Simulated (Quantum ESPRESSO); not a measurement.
# How the atoms sit in TiNI

TiNI, orthorhombic, space group Pmmn (No. 59), a = 3.505 Å, b = 3.945 Å and c = 8.943 Å. This is the relaxed structure, by PBE with D3(BJ) dispersion in Quantum ESPRESSO.

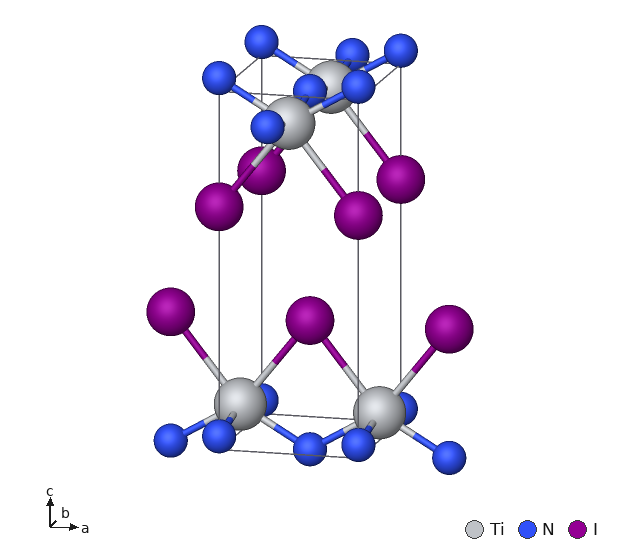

Thin lines mark the conventional cell. Atoms beyond the cell are drawn where they complete the neighbours of those inside.

## Questions

1. How many I or N atoms surround each Ti, and how far away?
2. And seen from I: to which atoms is it bound?

## Answers

1. Four N and two I, four at 2.00–2.03 Å and two at 2.81 Å.
2. To two Ti.

Cost of the run (Quantum ESPRESSO's pw.x, cell relaxation, PBE+D3(BJ), TiIN, 6 atoms, k-mesh 8×6×4, cutoff 612.3 eV): 9.9 min of wall time on 4 MPI ranks of Arm Neoverse V2, shared host.

[This study's Quantum ESPRESSO runs used version 7.5.]
